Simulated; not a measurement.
**Band gap of ZrO2 (P2_1/c) from density functionals to GW**

What gap does each level of theory give for ZrO2 (P2_1/c), and in what time?

Method: density functionals, hybrids and G0W0, plane waves, PAW.

**The experiments to reproduce.**

- Gap 4.61 eV: direct optical gap from Tauc plot, main transition; UV-vis diffuse reflectance, Tauc plot; powder (white zirconia pyrolysed in air at 900 C, about 1% tetragonal, some free carbon) (“Dominating role of crystal structure over defect chemistry in black and white zirconia on visible light photocatalytic activity”, 2018, pmc:5882956).

- Gap 4.85 eV: direct optical gap from Tauc plot, main transition; UV-vis diffuse reflectance, Tauc plot; powder (white zirconia pyrolysed in air at 1400 C, pure monoclinic) (“Dominating role of crystal structure over defect chemistry in black and white zirconia on visible light photocatalytic activity”, 2018, pmc:5882956).

Report form: the programs' logs are mostly left out.

In doubt: masses and optical values from hybrid runs of this build are listed as unsure (step 8), which bears on the screening that GW takes from such a start.

**1. The starting structure**

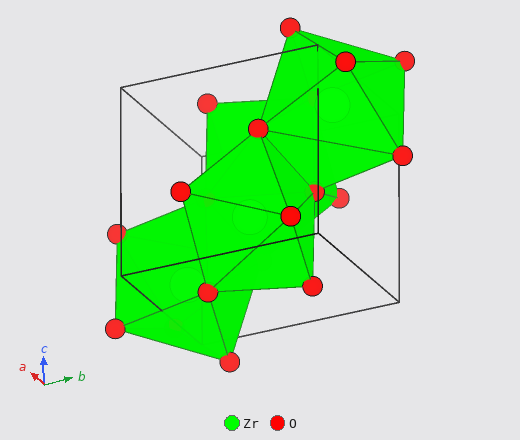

The cell as given, from a free direction (zirconium green, oxygen red). Some periodic images of atoms are drawn too.

The cell and positions come from the Crystallography Open Database and are kept as given unless a step says otherwise. The default PAW set here is soft_2. Its files were made with PBE.

**2. LDA on the 4×4×4 mesh**

This step: DFT, LDA, plane waves, PAW.

Contents of input.yaml:

```yaml
crystal:
  lattice:
    - [5.1487, 0.0, 0.0]
    - [0.0, 5.2023, 0.0]
    - [-0.8477618041, 0.0, 5.2551587544]
  atoms:
    - { symbol: Zr, position: [0.2762, 0.0397, 0.209] }
    - { symbol: Zr, position: [0.7238, 0.5397, 0.291] }
    - { symbol: Zr, position: [0.7238, 0.9603, 0.791] }
    - { symbol: Zr, position: [0.2762, 0.4603, 0.709] }
    - { symbol: O, position: [0.449, 0.7559, 0.4792] }
    - { symbol: O, position: [0.551, 0.2559, 0.0208] }
    - { symbol: O, position: [0.551, 0.2441, 0.5208] }
    - { symbol: O, position: [0.449, 0.7441, 0.9792] }
    - { symbol: O, position: [0.0694, 0.3315, 0.3463] }
    - { symbol: O, position: [0.9306, 0.8315, 0.1537] }
    - { symbol: O, position: [0.9306, 0.6685, 0.6537] }
    - { symbol: O, position: [0.0694, 0.1685, 0.8463] }
kpoints:
  mp_grid: { grid: [4, 4, 4] }
  band_path:
    path:
      - [0.0, 0.0, 0.0]
      - [0.0, 0.5, 0.0]
      - [0.0, 0.5, 0.5]
      - [0.0, 0.0, 0.5]
      - [-0.5, 0.0, 0.5]
      - [-0.5, 0.5, 0.5]
      - [-0.5, 0.5, 0.0]
      - [-0.5, 0.0, 0.0]
    npoints: 1
hamiltonian:
  xc: lda
scf:
  occupations: { method: fixed }
  n_extra_bands: 8
output:
  eigenvalues: true
  forces: true
  stress: true
```

Run with:

```console
> dft run input.yaml --threads 3 --pin off --max-ram 92160MiB --backend cuda --events-out ev --progress --plain --runs-dir out --devices 1 --max-vram 13GiB
```

It took 13 s on 1 × NVIDIA H100 80GB HBM3 (shared by 6 runs) with 3 threads of AMD EPYC 7R13 (Zen 3), shared host; peak memory 0.91 GiB.

This step gave:

```yaml
pressure: -6.993 GPa
gap: 3.555 eV
valence_top_at: Γ
conduction_bottom_at: Y_2
least_direct_gap: 3.629 eV
```

Over mesh and listed points the gap is 3.555 eV, from k = Γ to k = (-0.500, 0.000, 0.000). The least direct gap found is 3.629 eV, at k = (-0.500, 0.000, 0.000). The pressure in this cell is -7 GPa; the cell is kept.

**3. r2SCAN on the 4×4×4 mesh**

Levels along a band path and on the mesh show where this functional puts the band edges.

This step: DFT, r2SCAN, plane waves, PAW.

Changes to input.yaml since step 2:

```diff
@@ -26,11 +26,14 @@
       - [0.0, 0.0, 0.5]
+      - [0.0, 0.0, 0.0]
       - [-0.5, 0.0, 0.5]
       - [-0.5, 0.5, 0.5]
+      - [0.0, 0.5, 0.0]
       - [-0.5, 0.5, 0.0]
       - [-0.5, 0.0, 0.0]
-    npoints: 1
+      - [0.0, 0.0, 0.0]
+    npoints: 10
 hamiltonian:
-  xc: lda
+  xc: r2scan
 scf:
-  occupations: { method: fixed }
+  occupations: { method: fermi_dirac, width: 0.02 }
   n_extra_bands: 8
@@ -40 +43,5 @@
   stress: true
+  write_density: true
+  write_potential: true
+  elf: true
+  volumetric_format: npy
```

Run time: 15 s. Hardware: 1 × NVIDIA H100 80GB HBM3 (shared by 6 runs) with 3 threads; peak memory 1.2 GiB; 14 s of CPU time.

This step gave:

```yaml
pressure: 1.415 GPa
filled_bands: 48
gap: 4.165 eV
valence_top_at: Γ
conduction_bottom_at: Y_2
least_direct_gap: 4.235 eV
```

Over mesh and path the gap is 4.165 eV, from k = Γ to k = (-0.500, 0.000, 0.000). The least direct gap found is 4.235 eV, at k = (-0.500, 0.000, 0.000). r2SCAN against LDA: 4.165 − 3.555 = +0.610 eV. The runs also differ in plane-wave cutoff (420 eV and 500 eV), so how much of this comes from the functional alone is not known.

**4. r2SCAN+SOC on the 4×4×4 mesh**

This run has two-component orbitals with spin-orbit coupling.

This step: DFT, r2SCAN with spin-orbit coupling, plane waves, PAW.

Changes to input.yaml since step 3:

```diff
@@ -26,10 +26,7 @@
       - [0.0, 0.0, 0.5]
-      - [0.0, 0.0, 0.0]
       - [-0.5, 0.0, 0.5]
       - [-0.5, 0.5, 0.5]
-      - [0.0, 0.5, 0.0]
       - [-0.5, 0.5, 0.0]
       - [-0.5, 0.0, 0.0]
-      - [0.0, 0.0, 0.0]
-    npoints: 10
+    npoints: 1
 hamiltonian:
@@ -37,4 +34,7 @@
 scf:
-  occupations: { method: fermi_dirac, width: 0.02 }
-  n_extra_bands: 8
+  occupations: { method: fixed }
+  n_extra_bands: 16
+magnetization:
+  noncollinear: true
+  spin_orbit: true
 output:
@@ -43,5 +43 @@
   stress: true
-  write_density: true
-  write_potential: true
-  elf: true
-  volumetric_format: npy
```

Elapsed: 17 s, on 1 × NVIDIA H100 80GB HBM3 (shared by 6 runs) with 3 threads; peak memory 1.3 GiB; 24 s of CPU time.

Numbers from this step:

```
pressure             : 1.410 GPa
gap                  : 4.166 eV
valence top at       : Γ
conduction bottom at : Y_2
least direct gap     : 4.235 eV
```

Over mesh and listed points the gap is 4.166 eV, from k = Γ to k = (-0.500, 0.000, 0.000). The least direct gap found is 4.235 eV, at k = (-0.500, 0.000, 0.000). r2SCAN+SOC against r2SCAN: 4.166 − 4.165 = +0.001 eV, with the same mesh, set of files (read in its fully relativistic form for the spin-orbit run) and cutoff, and both edges at the same k points. The spin-orbit run sees mesh and listed points alone, so its gap is an upper bound: the coupling can move an edge off these points, and the change over the zone, its sign included where it is small, is not known.

**5. HSE06 on the 4×4×4 mesh**

HSE06 mixes in a quarter of exact exchange at short range.

This step: DFT, HSE06, plane waves, PAW.

Changes to input.yaml since step 4:

```diff
@@ -32,12 +32,11 @@
 hamiltonian:
-  xc: r2scan
+  xc: hse06
 scf:
   occupations: { method: fixed }
-  n_extra_bands: 16
-magnetization:
-  noncollinear: true
-  spin_orbit: true
+  n_extra_bands: 8
 output:
   eigenvalues: true
-  forces: true
-  stress: true
+  write_density: true
+  write_potential: true
+  elf: true
+  volumetric_format: npy
```

Wall time 63 s (1 × NVIDIA H100 80GB HBM3 (shared by 6 runs) with 3 threads); peak memory 1.8 GiB; 82 s of CPU time.

Numbers from this step:

```yaml
gap: 5.218 eV
valence_top_at: Γ
conduction_bottom_at: Y_2
least_direct_gap: 5.294 eV
exact_exchange_fraction: 0.25
```

Over mesh and listed points the gap is 5.218 eV, from k = Γ to k = (-0.500, 0.000, 0.000). The least direct gap found is 5.294 eV, at k = (-0.500, 0.000, 0.000). HSE06 against LDA: 5.218 − 3.555 = +1.663 eV, with the same mesh, files and cutoff, and both edges at the same k points.

**6. PBE0 on the 4×4×4 mesh**

PBE0 mixes in a quarter of exact exchange at all distances.

This step: DFT, PBE0, plane waves, PAW.

Changes to input.yaml since step 5:

```diff
@@ -32,3 +32,3 @@
 hamiltonian:
-  xc: hse06
+  xc: pbe0
 scf:
```

Elapsed: 78 s, on 1 × NVIDIA H100 80GB HBM3 (shared by 6 runs) with 3 threads; peak memory 1.8 GiB; 100 s of CPU time.

Numbers from this step:

| Item | Value |
| --- | --- |
| gap | 5.982 eV |
| valence top at | Γ |
| conduction bottom at | Y_2 |
| least direct gap | 6.059 eV |
| exact-exchange fraction | 0.25 |

Over mesh and listed points the gap is 5.982 eV, from k = Γ to k = (-0.500, 0.000, 0.000). The least direct gap found is 6.059 eV, at k = (-0.500, 0.000, 0.000). PBE0 against HSE06: 5.982 − 5.218 = +0.764 eV, with the same mesh, files and cutoff, and both edges at the same k points.

**7. G0W0@r2SCAN, 4×4×4 mesh, 771 empty bands, screening to 180 eV**

G0W0 replaces the xc potential by a self-energy built once from the orbitals of the start. Levels are corrected in the window of bands that the input names, at points of the mesh.

This step: G0W0 on r2SCAN, plane waves, PAW.

Changes to input.yaml since step 6:

```diff
@@ -20,23 +20,11 @@
   mp_grid: { grid: [4, 4, 4] }
-  band_path:
-    path:
-      - [0.0, 0.0, 0.0]
-      - [0.0, 0.5, 0.0]
-      - [0.0, 0.5, 0.5]
-      - [0.0, 0.0, 0.5]
-      - [-0.5, 0.0, 0.5]
-      - [-0.5, 0.5, 0.5]
-      - [-0.5, 0.5, 0.0]
-      - [-0.5, 0.0, 0.0]
-    npoints: 1
 hamiltonian:
-  xc: pbe0
+  xc: r2scan
 scf:
   occupations: { method: fixed }
-  n_extra_bands: 8
-output:
-  eigenvalues: true
-  write_density: true
-  write_potential: true
-  elf: true
-  volumetric_format: npy
+gw:
+  n_empty_bands: 771
+  ecut_chi: 180.0
+  qp_bands: [v4, c4]
+  qp_kpoints: band_edges
+  screening: { model: contour_deformation }
```

It took 2.9 min on 1 × NVIDIA H100 80GB HBM3 (shared by 6 runs) with 3 threads; peak memory 5.2 GiB; 5.2 min of CPU time.

This step gave:

* bands summed: 819
* RPA ε∞ on this mesh (eigenvalues): 4.300, 4.653, 4.675
* plane waves in the screening matrix: 771
* G0W0 gap over the corrected points: 5.343 eV
* k of the valence top: 0, 0, 0
* k of the conduction bottom: -0.5, 0, 0
* starting gap on the mesh: 4.165 eV
* Z at the valence top: 0.7584
* Z at the conduction bottom: 0.8124
* least direct G0W0 gap over the corrected points: 5.422 eV

Over 25 of 30 irreducible mesh points the G0W0 gap is 5.343 eV, from k = Γ to k = (-0.500, 0.000, 0.000). The r2SCAN gap of this run on the mesh is 4.165 eV. The two states that bound the G0W0 gap lie that far apart at the start, so the correction of the gap is 5.343 − 4.165 = +1.178 eV.

**8. G0W0@HSE06, 4×4×4 mesh, 771 empty bands, screening to 180 eV**

This step: G0W0 on HSE06, plane waves, PAW.

Changes to input.yaml since step 7:

```diff
@@ -21,3 +21,3 @@
 hamiltonian:
-  xc: r2scan
+  xc: hse06
 scf:
```

It took 6.5 min on 1 × NVIDIA H100 80GB HBM3 (shared by 6 runs) with 3 threads; peak memory 5.4 GiB.

This step gave:

```
bands summed                                    : 819
RPA ε∞ on this mesh (eigenvalues)               : 3.802, 4.062, 4.094
plane waves in the screening matrix             : 771
G0W0 gap over the corrected points              : 5.767 eV
k of the valence top                            : 0, 0, 0
k of the conduction bottom                      : -0.5, 0, 0
starting gap on the mesh                        : 5.218 eV
Z at the valence top                            : 0.7815
Z at the conduction bottom                      : 0.8322
least direct G0W0 gap over the corrected points : 5.847 eV
```

Over 24 of 30 irreducible mesh points the G0W0 gap is 5.767 eV, from k = Γ to k = (-0.500, 0.000, 0.000). The HSE06 gap of this run on the mesh is 5.218 eV. The two states that bound the G0W0 gap lie that far apart at the start, so the correction of the gap is 5.767 − 5.218 = +0.549 eV. G0W0@HSE06 against G0W0@r2SCAN with 819 bands: 5.767 − 5.343 = +0.424 eV. The runs also differ in plane-wave cutoff (500 eV and 420 eV), so how much of this comes from the start alone is not known.

**9. All levels together**

Each gap is the least one over the points named; times are wall times on shared hosts, not benchmarks. A G0W0 time includes the run's own self-consistent start. Runs with listed points see these and the mesh alone, so an edge that moves elsewhere is missed. Rows marked * are further runs, not shown as steps, whose inputs differ from the G0W0 step on the same start in the columns given; solver thresholds can differ too.

| level | mesh | files, cutoff | bands summed, screening | points | gap (eV) | valence top | conduction bottom | least direct gap (eV) | time |
| --- | --- | --- | --- | --- | --- | --- | --- | --- | --- |
| LDA | 4×4×4 | soft_2 PAW, 420 eV | - | mesh and listed points | 3.555 | Γ | (-0.500, 0.000, 0.000) | 3.629 | 13 s |
| r2SCAN | 4×4×4 | soft_2 PAW, 500 eV | - | mesh and path | 4.165 | Γ | (-0.500, 0.000, 0.000) | 4.235 | 15 s |
| r2SCAN+SOC | 4×4×4 | soft_2 PAW, 500 eV | - | mesh and listed points | 4.166 | Γ | (-0.500, 0.000, 0.000) | 4.235 | 17 s |
| HSE06 | 4×4×4 | soft_2 PAW, 420 eV | - | mesh and listed points | 5.218 | Γ | (-0.500, 0.000, 0.000) | 5.294 | 63 s |
| PBE0 | 4×4×4 | soft_2 PAW, 420 eV | - | mesh and listed points | 5.982 | Γ | (-0.500, 0.000, 0.000) | 6.059 | 78 s |
| G0W0@r2SCAN* | 4×4×4 | soft_2 PAW, 500 eV | 174, 54 eV | 25 of 30 irreducible mesh points | 5.390 | Γ | (-0.500, 0.000, 0.000) | 5.473 | 55 s |
| G0W0@r2SCAN* | 4×4×4 | soft_2 PAW, 500 eV | 406, 108 eV | 25 of 30 irreducible mesh points | 5.255 | Γ | (-0.500, 0.000, 0.000) | 5.337 | 1.8 min |
| G0W0@r2SCAN | 4×4×4 | soft_2 PAW, 500 eV | 819, 180 eV | 25 of 30 irreducible mesh points | 5.343 | Γ | (-0.500, 0.000, 0.000) | 5.422 | 2.9 min |
| G0W0@r2SCAN* | 2×2×2 | soft_2 PAW, 500 eV | 406, 108 eV | all 8 irreducible mesh points | 5.253 | Γ | (-0.500, 0.000, 0.000) | 5.336 | 25 s |
| G0W0@HSE06 | 4×4×4 | soft_2 PAW, 420 eV | 819, 180 eV | 24 of 30 irreducible mesh points | 5.767 | Γ | (-0.500, 0.000, 0.000) | 5.847 | 6.5 min |

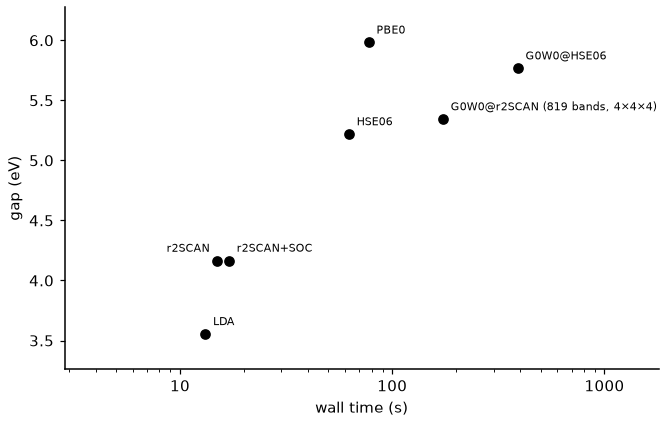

Gap against wall time for the runs shown as steps.

Computed less measured, in eV, for the reports listed at the start; nothing is added to the computed values:

| row | computed (eV) | 4.61 eV (2018) | 4.85 eV (2018) |
| --- | --- | --- | --- |
| LDA, gap | 3.555 | −1.055 | −1.295 |
| r2SCAN, gap | 4.165 | −0.445 | −0.685 |
| r2SCAN+SOC, gap | 4.166 | −0.444 | −0.684 |
| HSE06, gap | 5.218 | +0.608 | +0.368 |
| PBE0, gap | 5.982 | +1.372 | +1.132 |
| G0W0@r2SCAN (819 bands, 4×4×4), gap | 5.343 | +0.733 | +0.493 |
| G0W0@HSE06, gap | 5.767 | +1.157 | +0.917 |
| G0W0@r2SCAN (819 bands, 4×4×4), least direct gap | 5.422 | +0.812 | +0.572 |
| G0W0@HSE06, least direct gap | 5.847 | +1.237 | +0.997 |

**10. What came out**

| Property | Result |
| --- | --- |
| LDA, over mesh and listed points | 3.555 eV |
| r2SCAN, over mesh and path | 4.165 eV |
| r2SCAN+SOC, over mesh and listed points | 4.166 eV |
| HSE06, over mesh and listed points | 5.218 eV |
| PBE0, over mesh and listed points | 5.982 eV |
| G0W0@r2SCAN (819 bands, 4×4×4), over 25 of 30 irreducible mesh points | 5.343 eV |
| G0W0@HSE06, over 24 of 30 irreducible mesh points | 5.767 eV |
| known limits | finite bands, screening cutoff and k mesh; no spin-orbit coupling in G0W0 |

What this shows: The rows run from 3.555 eV (LDA) to 5.982 eV (PBE0). They differ in mesh, plane-wave cutoff, bands and screening cutoff of G0W0 and the points over which the gap was sought as well as in level, so only pairs that share these are like for like. r2SCAN+SOC against r2SCAN: 4.166 − 4.165 = +0.001 eV, with the same mesh, set of files (read in its fully relativistic form for the spin-orbit run) and cutoff, and both edges at the same k points. The spin-orbit run sees mesh and listed points alone, so its gap is an upper bound: the coupling can move an edge off these points, and the change over the zone, its sign included where it is small, is not known. HSE06 against LDA: 5.218 − 3.555 = +1.663 eV, with the same mesh, files and cutoff, and both edges at the same k points. PBE0 against HSE06: 5.982 − 5.218 = +0.764 eV, with the same mesh, files and cutoff, and both edges at the same k points. G0W0@r2SCAN (819 bands, 4×4×4) moves the gap of its own start on the mesh by 5.343 − 4.165 = +1.178 eV, between the same two levels. Both edges that r2SCAN shows over mesh and path lie at k points where levels were corrected. Levels at other points were not corrected, so a lower G0W0 gap elsewhere in the zone is not ruled out. G0W0@HSE06 moves the gap of its own start on the mesh by 5.767 − 5.218 = +0.549 eV, between the same two levels. Both edges that HSE06 shows over mesh and listed points lie at k points where levels were corrected. Levels at other points were not corrected, so a lower G0W0 gap elsewhere in the zone is not ruled out. What spin-orbit coupling does to the G0W0 levels was not computed, so no sum with the G0W0 gap is formed. Against experiment, G0W0@r2SCAN (819 bands, 4×4×4) at 5.343 eV lies +0.733 eV from 4.61 eV (2018) and +0.493 eV from 4.85 eV (2018). The reports themselves run from 4.61 eV to 4.85 eV. The differences hold parts that these runs do not separate: finite bands, cutoffs and mesh, points of the zone that were not corrected, the start of G0W0, spin-orbit coupling missing from it, static nuclei, no electron-hole attraction, and what each experiment reads as the gap. How much each gives is not known from the steps shown. For G0W0@r2SCAN: from 174 bands and 54 eV to 819 bands and 180 eV the gap moves by 5.343 − 5.390 = −0.047 eV (rung by rung 5.390, 5.255, 5.343 eV); bands and screening cutoff rise together, so their parts are not told apart. The gap turns back along the series (5.390, 5.255, 5.343 eV), so no line is drawn and the limit is not known. The other G0W0 rows are shown at one basis each (819 bands), so their distance from the limit is not known here. With the 2×2×2 mesh in place of the 4×4×4 mesh and all else as in the G0W0@r2SCAN row with 406 bands, the gap differs by 5.253 − 5.255 = −0.002 eV, and that of the start by 4.162 − 4.165 = −0.003 eV. The G0W0 runs are scalar-relativistic. G0W0@r2SCAN runs of this series with other atomic data on the same mesh, not shown as steps, give 5.396 eV (hard PAW, 1050 eV, 1192 bands, screening to 234 eV); where bands and cutoffs differ too, the part of the files is not isolated.

[Paths, hosts, dates, memory and timing lines, banners, echoed tables and standing remarks are left out of the program output.]

[Logs are printed without paths, hosts, clocks, repeated set-up lines and the standing remarks that a program may print on its own settings, such as how far it seeks lower states.]

[Runs of the session that timed out or met a known fault of the program may be left out.]

[Cells called generated may have been cut or substituted from an entry of the Crystallography Open Database or the Materials Project.]

[Hosts, paths, dates, database ids (printed as entryN), source tags and the programs' standing remarks are cut or masked in the printed files.]

[Where an RPA ε∞ is given, it is that of the G0W0 mesh and is not shown converged in it. Names of k-points follow the symmetry that the program found, which can be lower than the space group named. Band edges on a path are those of the sampled points; other points can move an edge, and change direct to indirect where valleys lie close.]

[Hybrid gaps are those of their k-mesh and are not shown converged in it.]
